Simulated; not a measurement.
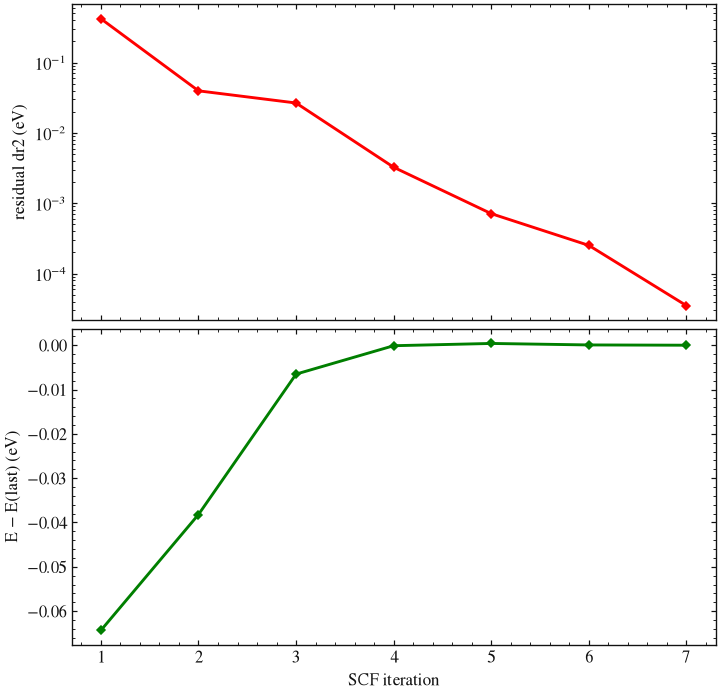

The plot shows the SCF iterations of a calculation: density residual dr2, Harris–Foulkes energy less its last value. The starting density is a sum of atomic densities corrected by a trained network.

Program: an electronic-structure code.

```
crystal:
  lattice:
    - [0.0, 2.8906715107, 2.8906715107]
    - [2.8906715107, 0.0, 2.8906715107]
    - [2.8906715107, 2.9968815639, 0.1062100532]
  atoms:
    - { symbol: Al, position: [0.0, 0.0, 0.0] }
    - { symbol: Cu, position: [0.5, 0.5, 0.5] }
    - { symbol: Cu, position: [0.25, 0.25, 0.25] }
    - { symbol: Cu, position: [0.75, 0.75, 0.75] }
basis:
  ecutwfc: 500
kpoints:
  mp_grid: { grid: [16, 16, 16] }
hamiltonian:
  xc: r2scan
scf:
  occupations: { method: gaussian, width: 0.1 }
output:
  forces: true
  stress: true
  eigenvalues: true
relax:
  adjacent_minimum: "off"
  f_tol: 0.008
  max_steps: 40
```

Command:
```bash
dft run input.yaml --threads 1 --pin off --max-ram 2560MiB --backend cpu --events-out ev --progress --plain --runs-dir out
```

**Did the calculation converge?**

It was still iterating, at step 7, when the time limit ended it. The residual is still falling at the last step (down to 4 × 10⁻⁵).

The r2SCAN relaxation behind this (4 atoms in its input) was stopped at its time limit after 5.5 min of wall time on one thread of Intel Xeon Platinum 8259CL (Skylake/Cascade Lake), with a peak memory of 2.4 GiB. The host was shared, so the time is rough. The program was a development build.
